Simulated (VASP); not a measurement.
# ZrB₂: crystal structure

ZrB₂ in the hexagonal space group P6/mmm; a = 3.170 Å and c = 3.547 Å. Cell and atoms were relaxed with PBE in VASP.

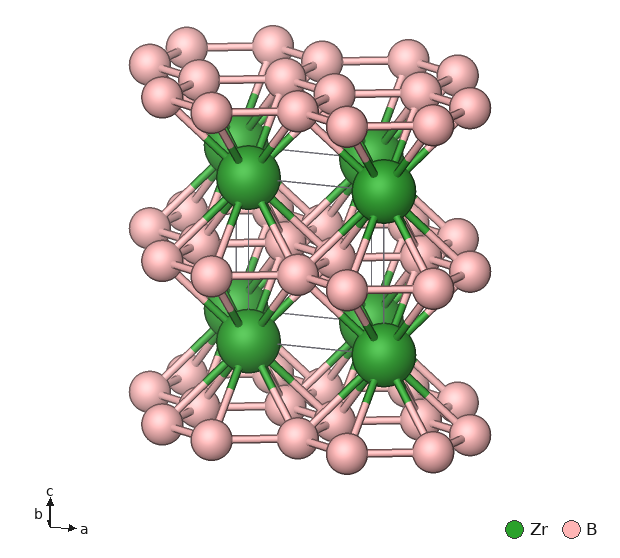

Atoms beyond the cell are drawn where they complete the neighbours of those inside.

Around each Zr lie twelve B, 2.55 Å away. Each B is bound to three B and six Zr. The bonds link all atoms into one three-dimensional net.

The conventional cell holds 1 formula unit in 30.9 Å³, which makes a density of 6.07 g/cm³. The relaxed cell's volume is 0.4 % larger than the measured one.

Run time: 7.8 s on 4 MPI ranks of Intel Xeon 6975P-C (Granite Rapids), shared host (VASP, cell relaxation, PBE, ZrB2, 3 atoms, k-mesh 10×10×8, cutoff 520 eV).
